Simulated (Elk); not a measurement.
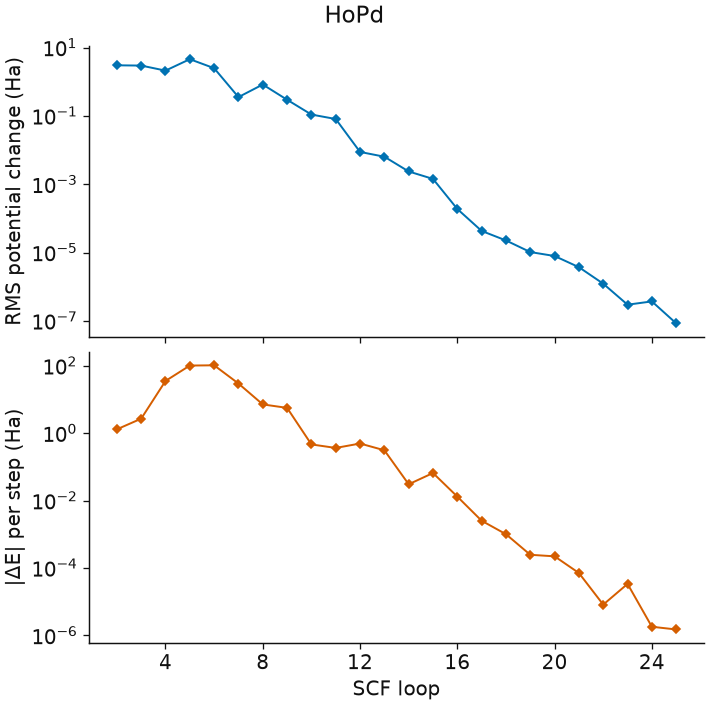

The plot shows the SCF loops of a calculation: RMS potential change, step-to-step change of the total energy. The target for the potential change is 10⁻⁶ Ha, and the program also tests an averaged energy change.

System: HoPd (Pm-3m, 2 atoms in the cell).
Method: Elk 11.2.3, patched build, DFT, PBE, all-electron APW+lo, Dirac cores, scalar-relativistic bands; R·Gmax 8, smearing of 0.054 eV, 10×10×10 k-mesh, collinear spins.

### Did the calculation converge?

Converged, in 25 loops. The potential change falls unevenly and jumps up by a factor of two or more twice on the way down. One closing loop follows, which isn't drawn. The state reached needn't be the lowest one.

### Read the potential change at the first and at the last step drawn.

It starts near 3 and ends near 9 × 10⁻⁸ Ha.

Timing: the Elk run behind this (2 atoms in its input) took 3.3 min (wall time) on one thread of Arm Neoverse V1. Launch command: `OMP_NUM_THREADS=1 elk`. The host was shared with other jobs.
